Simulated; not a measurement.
# Ti_i (4-fold void) in TiO2 (Pbcn), charge +2, part 2 of 2

One charge state (+2) of a self-interstitial in TiO2 (Pbcn), run in a cell of 96 host atoms with 1 Ti put in.

Plane-wave PAW DFT, r2SCAN; relaxation and single points of a defect supercell at fixed charge in a uniform background.

So far: The structure; Relaxing the atoms, r2SCAN.

## Step 2: Relaxing the atoms, r2SCAN (continued)

Level of this step: plane-wave PAW DFT, r2SCAN; relaxation of all atoms of a defect supercell at fixed charge in a uniform background; PAW set soft_1.

Relaxation path:

| step | energy less that of the first step (eV) | largest force component (eV/Å) |
| --- | --- | --- |
| 1 | 0.0000 | 24.1285 |
| 2 | -8.5031 | 13.2470 |
| 3 | -11.4060 | 4.1398 |
| 4 | -12.4175 | 0.6953 |
| 5 | -12.4891 | 0.4311 |
| 6 | -12.5416 | 0.1080 |
| 7 | -12.5465 | 0.0550 |
| 8 | -12.5477 | 0.0111 |

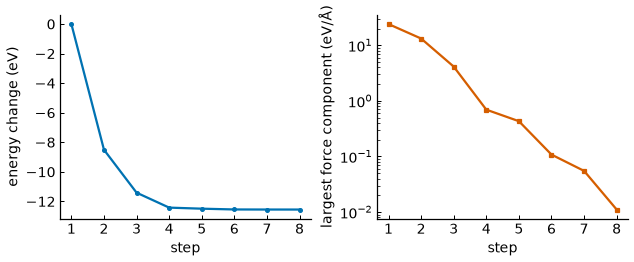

Energy and largest force along the relaxation.

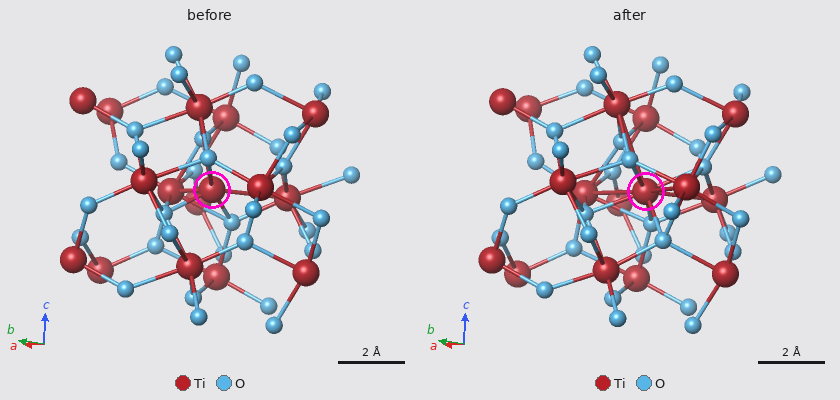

Before and after: the atoms that start within 5 Å of the centre. Ti97, which moves most, is ringed if it is among them.

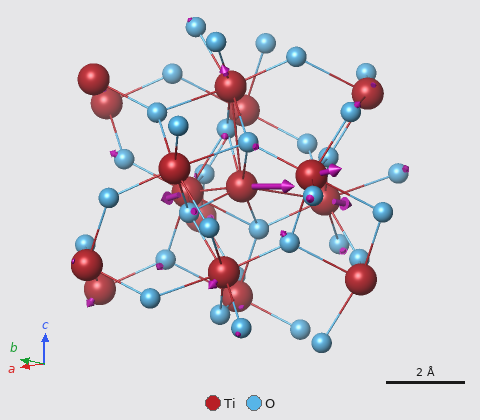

Displacements in the relaxation from the typed sites near the centre, exaggerated, the mean shift taken out; the longest in the cell stands for 0.58 Å.

The atoms that moved most (Å, from the sites as typed, ahead of the random displacement, the mean shift of all atoms taken out):

```
atom      dx      dy      dz  length
Ti97  -0.560  -0.126  -0.036   0.575
Ti52   0.320  -0.023  -0.028   0.322
 Ti4  -0.310  -0.022   0.030   0.313
Ti25   0.004  -0.305   0.001   0.305
Ti15  -0.016   0.089   0.109   0.141
 Ti3   0.029   0.088  -0.106   0.141
Ti63  -0.020   0.061   0.101   0.120
Ti51   0.029   0.058  -0.100   0.119
```

The largest force component ends at 0.0111 eV/Å, within the tolerance of 0.02 eV/Å. The energy fell by 12.55 eV, counted from the randomly displaced start.

Neighbours of Ti97 at the end:

| atom | distance (Å) |
| --- | --- |
| O31 | 1.932 |
| O30 | 1.934 |
| O10 | 1.974 |
| O23 | 1.976 |
| O9 | 1.984 |
| O12 | 1.984 |
| Ti52 | 2.615 |
| Ti4 | 2.619 |
| Ti25 | 2.653 |

## Step 3: Levels and charges at this geometry

Defect states can disperse in a cell of this size, so the energy is taken again at a 2×2×2 shifted mesh, on the relaxed structure. This run also reports how far each state near the gap is spread, and the spin density at the nuclei.

The sampling is now a 2×2×2 shifted mesh.

qp2_M2.point/input.yaml

```yaml
crystal:
  checkpoint: "../qp2_M2.relax.run"
  host: checkpoint
total_charge: 2
basis:
  ecutwfc: 500
  xc_grid: 2
hamiltonian:
  xc: r2scan
  pseudopotentials: { kind: paw, paw: { folder: soft_1 } }
kpoints:
  mp_grid: { grid: [2, 2, 2], shift: [0.5, 0.5, 0.5] }
magnetization:
  spin_polarized: true
  initial_magnetization: 2
  spin_locking: { lock_magnetization: hard }
scf:
  occupations: { method: fermi_dirac, width: 0.01 }
  max_iter: 60
output:
  forces: true
  eigenvalues: true
  charged_corrections:
    epsilon: [8.12, 6.56, 7.66]
    static_epsilon: [96.87, 32.6, 88.33]
    defect_position: [0.312369, 0.062218, 0.378465]
  eigenstates: { localisation: true }
  populations: true
  efg: {}
checkpoint:
  read: "../qp2_M2.relax.run"
  write: "../qp2_M2.point.run"
  compress: false
  write_wavefunctions: false
  write_every: 100000
```

Launch:

```sh
$ dft run input.yaml --threads 5 --pin off --max-ram 37683MiB --backend cuda --events-out ev --progress --plain --runs-dir out
```

Numbers of over 12 decimals in the logs are rounded to 6 here.

Log:

```text
[...]
crystal.checkpoint: the structure is that of <dir>, a `relax` run, at its step 8: its result, under r2scan at a charge of 2 e; 97 atoms read, 0 with a starting moment; crystal.structure_sha256 for this input is
[...]
concurrent solve slots: 4 of 5 are kept, ahead of what memory takes: no pass of the eigensolver takes more rounds on 4
[...]
GPU FFT provider: cuFFT
GPU libraries: cuBLAS 13.8.2, cuFFT 12.4.0, cuSOLVER 12.3.4
Crystal: 97 atoms, lattice volume = 981.528 Å³
Basis set: ecut = 500 eV, 24899 PW (Γ), exchange–correlation on 144×162×144 points (8 copies of the dense FFT grid, shifted against one another)
Bands: 487, of which v1, the nominal top of the filled ones, is band 389 counted from 1 (388 counted from 0)
Symmetry: 1 space group operations
[...]
k-points: 4 of 8 (time reversal used)
[...]
Stability of the state it starts from, as read at its close in the collinear treatment: not read, because the mixer in use, unlike msr1, does not test its closes by its own steps (another_mixer); its run was given moments
Starting moments: Σ|m| = 2 μB on 97 of 97 sites; this step starts from the density that it was given
[...]
GPU buffer pool allocated for 419904 grid points (all kernels)
[...]
SCF iter   9: F=-119210.887160 eV  HF=-119210.887160 eV  |F-HF|=1.65e-8  |Δ(HF+E_count)|=   3.68e-8  Δρ=1.36e-6 (↑1.36e-6 ↓1.29e-6)  dr2=4.06e-8  dr2_τ=6.62e-10  dr2_m=3.97e-10  M=2.000 μB ∫|m|=2.267 μB  ethr=1.29e-11  ⟨swp⟩=3.8  Hψ=9738  notcnv=0
SCF 1 converged in 9 iterations: F = -119210.887160 eV  dr2 = 4.06e-8
[...]
this state was not tested for a lower state beside it, because the mixer in use, unlike msr1, does not test its closes by its own steps (another_mixer; see scf.mixing.algorithm and scf.lower_state_search)
SCF converged after 9 iterations
Magnetization: 2.0000 μB (390.0000 up, 388.0000 down)
Absolute magnetization: 2.2705 μB (∫|ρ↑−ρ↓|, with the PAW one-centre terms)
[...]
Per-site moments (μB) at R_I (Å): [(0.018509, 0.762585), (0.00519806, 0.768268), (0.104097, 0.773418), [... 94 left out ...]
Free energy (F): -119210.887160 eV
[...]
Internal energy: -119210.887160 eV  (E = F + TS)
E sigma→0 (E₀):  -119210.887160 eV
Fermi energy:    11.718673 (↑ 11.803919, ↓ 10.271402) eV
[...]
--- Forces (eV/Å), atoms counted from 1 ---
  atom   1  Ti    -0.00914150    -0.01061922    -0.00005528
  atom   2  Ti     0.00946304    -0.00498966     0.00000075
  [... 6 atoms left out ...]
  atom   9  O      0.00953885     0.00328660    -0.00362545
  atom  10  O      0.00272437     0.00039042    -0.01377399
  [... 1 atom left out ...]
  atom  12  O     -0.00097161     0.00376677    -0.00047088
  [... 2 atoms left out ...]
  atom  15  Ti    -0.00214593    -0.00609381    -0.02636572
  [... 7 atoms left out ...]
  atom  23  O      0.00782198    -0.01051700     0.00304287
  [... 1 atom left out ...]
  atom  25  Ti     0.01124459     0.00007666    -0.00913159
  [... 4 atoms left out ...]
  atom  30  O     -0.00315504     0.00380206     0.02895293
  atom  31  O      0.00799519    -0.00088759    -0.00841790
  [... 20 atoms left out ...]
  atom  52  Ti    -0.03094832     0.02387342     0.00678087
  [... 44 atoms left out ...]
  atom  97  Ti    -0.01201798    -0.01412879     0.00785554
  max |Σ_I F_I| component: 4.90e-3 eV/Å
--- PAW observables at the nuclei: V_zz in 10²¹ V/m², potentials from the cell's mean, atoms counted from 1 ---
  [... 16 lines on atoms farther from the defect left out ...]
  atom   9  O  V_zz =    +2.876615   η = 0.3436   by run symmetry: allowed
            electrostatic potential = -625.128020 V   contact ρ = 2155.709118 e/Å³   contact ρ_s (e/Å³): all electrons -0.003737, valence -0.004343
  atom  10  O  V_zz =    -3.625929   η = 0.2199   by run symmetry: allowed
[...]
atom  12  O  V_zz =    +2.892950   η = 0.3485   by run symmetry: allowed
[...]
atom  15  Ti V_zz =    +1.743659   η = 0.9316   by run symmetry: allowed
[...]
atom  23  O  V_zz =    -3.615772   η = 0.2412   by run symmetry: allowed
[...]
atom  25  Ti V_zz =    -1.047688   η = 0.7021   by run symmetry: allowed
[...]
atom  30  O  V_zz =    -3.478053   η = 0.4999   by run symmetry: allowed
[...]
atom  31  O  V_zz =    -3.484499   η = 0.4975   by run symmetry: allowed
[...]
atom  52  Ti V_zz =    -3.215353   η = 0.8048   by run symmetry: allowed
[...]
atom  97  Ti V_zz =    -4.144946   η = 0.1148   by run symmetry: allowed
[...]
F Makov-Payne    = n/a  (the rows are of the electrons' constant alone; dft place-levels tells what screens the charge)
[...]
--- Band table (eV; the first three rows and the last of 8) ---
[...]
[... further k-points left out ...]
--- Löwdin populations: 97 sites ---
  site symbol       q [e]    m [muB]
     0     Ti     10.5009     0.0317
     1     Ti     10.4871     0.0081
  [... 6 atoms left out ...]
     8      O      6.7500     0.0003
     9      O      6.7526    -0.0005
  [... 1 atom left out ...]
    11      O      6.7512     0.0008
  [... 2 atoms left out ...]
    14     Ti     10.5310     0.1477
  [... 7 atoms left out ...]
    22      O      6.7528    -0.0000
  [... 1 atom left out ...]
    24     Ti     10.6260     0.4688
  [... 4 atoms left out ...]
    29      O      6.7336    -0.0080
    30      O      6.7330    -0.0082
  [... 20 atoms left out ...]
    51     Ti     10.5614     0.1394
  [... 44 atoms left out ...]
    96     Ti     10.8120     0.5925
  spilling = 0.003182 (of n_electrons = 778.000000)
```

It took 31 s on 1 × NVIDIA H100 80GB HBM3 with 5 threads of AMD EPYC 7R13 (Zen 3), shared host; peak memory 3.6 GiB.

Under r2SCAN at a 2×2×2 shifted mesh the largest force component on this structure is 0.04 eV/Å.

From eigenstates.tsv, first k-point; energies on the run's zero. The participation number counts the atoms that a state is spread over, of 97; bands count from 0.

```csv
spin,band,energy (eV),occupation,participation,largest share on,share
down,382,8.569,1.00,42.7,O5,0.05
down,383,8.580,1.00,43.4,O45,0.06
down,384,8.592,1.00,49.1,O47,0.04
down,385,8.634,1.00,40.8,O84,0.05
down,386,8.653,1.00,33.7,O6,0.06
down,387,8.715,1.00,50.3,O83,0.04
down,388,11.823,0.00,20.4,Ti97,0.13
down,389,12.039,0.00,41.0,Ti73,0.04
down,390,12.062,0.00,34.7,Ti73,0.06
down,391,12.087,0.00,35.4,Ti28,0.05
down,392,12.101,0.00,35.4,Ti63,0.06
up,384,8.591,1.00,48.9,O47,0.04
up,385,8.633,1.00,40.1,O84,0.05
up,386,8.653,1.00,33.8,O6,0.06
up,387,8.714,1.00,50.5,O83,0.04
up,388,11.172,1.00,8.2,Ti97,0.24
up,389,11.594,1.00,12.5,Ti97,0.19
up,390,11.994,0.00,35.9,Ti25,0.07
up,391,12.026,0.00,30.9,Ti15,0.08
up,392,12.042,0.00,35.8,Ti73,0.08
up,393,12.065,0.00,35.8,Ti62,0.06
up,394,12.070,0.00,39.5,Ti74,0.05
```

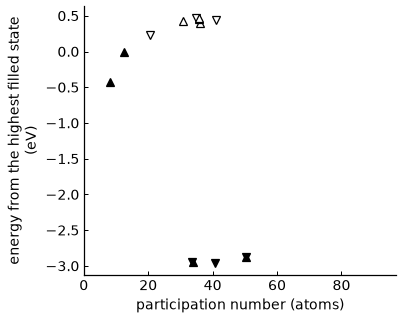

States next to the filling edge at the first k-point: energy against spread. Filled marks are occupied, open marks empty; triangles up and down are the spins.

Under r2SCAN at the first k-point of a 2×2×2 shifted mesh, the highest filled state is spin up, spread over 12 of 97 atoms, and the lowest empty one, 0.23 eV above it, is spin down, spread over 20 of 97 atoms.

Valence electrons by atom (Löwdin), nearest atoms first, with the excess over far atoms of the same element, which can also hold differences between inequivalent host sites (the log counts sites from 0):

```csv
atom,distance from the centre (Å),electrons,excess
Ti97,0.58,10.812,0.322
O23,1.65,6.753,0.059
O9,1.67,6.750,0.057
O31,1.74,6.733,0.040
Ti52,2.04,10.561,0.071
O12,2.24,6.751,0.058
O10,2.38,6.753,0.059
O30,2.39,6.734,0.040
```

The largest moments in the atoms' spheres: Ti97 0.38, Ti25 0.31, Ti3 0.10, Ti15 0.09, Ti52 0.09, Ti4 0.08 μB.

Isotropic hyperfine couplings from the contact spin densities (Fermi contact term with core polarisation, no dipolar part), the largest:

```
atom  isotope  distance from the centre (Å)  contact spin density (e/Å³)  A (MHz)
Ti97     47Ti                          0.58                       -0.505      9.4
Ti25     47Ti                          2.83                       -0.433      8.1
 Ti3     47Ti                          2.90                       -0.147      2.8
Ti52     47Ti                          2.04                       -0.141      2.6
 Ti4     47Ti                          3.16                       -0.135      2.5
Ti15     47Ti                          2.85                       -0.133      2.5
 O78      17O                          3.17                       0.0429     -1.9
 O79      17O                          4.21                       0.0421     -1.9
 O42      17O                          4.65                       0.0257     -1.2
 O43      17O                          4.27                       0.0248     -1.1
```

From the caveats of place-levels on the r2SCAN run of this state at a 2×2×2 shifted mesh, each cut to its opening words:

- charge +2 (2 μB): it parts from the run at its places by a charge that spreads by about 3.2 Å along one vector (1.6 Å or more is wide), by its potential at epsilon [8.12, 6.56, [...]
- charge +2 (2 μB): its displacements don't fall off away from the defect: farther atoms stand 0.018 Å off the host's places
- charge +2 (2 μB): flagged: stability check not made

## Step 4: What came out

```json
{
 "charge": "+2",
 "total moment": "2.00 μB, locked in the input",
 "energy over the lowest state of this charge, uncorrected": "0.14 eV",
 "energy gained in the first finished relaxation of this state as set up": "12.55 eV, from the start as set up",
 "largest displacement from the places given at the start": "0.58 Å",
 "neighbours of Ti97": "O 1.93, O 1.93, O 1.97, O 1.98, O 1.98, O 1.98 Å",
 "correction by place-levels, image charge and alignment (r2SCAN)": "0.62 eV",
 "highest filled state at the first k-point": "spin up, spread over 12 of 97 atoms",
 "lowest empty state at the first k-point": "0.23 eV above it, spin down, spread over 20 of 97 atoms",
 "largest moment in an atom's sphere": "0.38 μB on Ti97",
 "largest contact hyperfine coupling": "9.4 MHz (47Ti, Ti97)"
}
```

In words: At charge +2 the cell relaxes by 12.55 eV from its start (a figure that depends in part on that start) in its first finished relaxation; after the last one (r2SCAN) atoms stand up to 0.58 Å from the places given at the start; at the first k-point the highest filled state is spread over 12 of 97 atoms and the lowest empty one lies 0.23 eV above it. place-levels (r2SCAN) holds charge +2 at 0 μB (lowest) and 2 μB (0.15 eV over the lowest), and puts (+3/+2) at 2.70 eV and (+2/+1) at 2.96 eV above the valence top, with a gap of 3.05 eV. Another run of this charge, with another spin or start, lies 0.14 eV lower under r2SCAN at a 2×2×2 shifted mesh, a margin that sampling or further relaxation can turn. The energy fell by 12.548 eV from the randomly displaced start; against the sites as typed, Ti97 ends farthest off, by 0.58 Å, once the mean shift is taken out. Limits: r2SCAN makes the gap too small and tends to spread out bound carriers.

[Logs are printed without paths, hosts, clocks, repeated set-up lines and the standing remarks that a program may print on its own settings, such as how far it seeks lower states.]

[Hosts, paths, dates, database ids (printed as entryN), source tags and the programs' standing remarks are cut or masked in the printed files.]

[A defect's name tells the site on which it was built; relaxed atoms can leave that site.]

[For some hosts the program warned that the k-mesh of the response run may be too coarse for force constants and the static dielectric constant; such warnings are not shown here.]
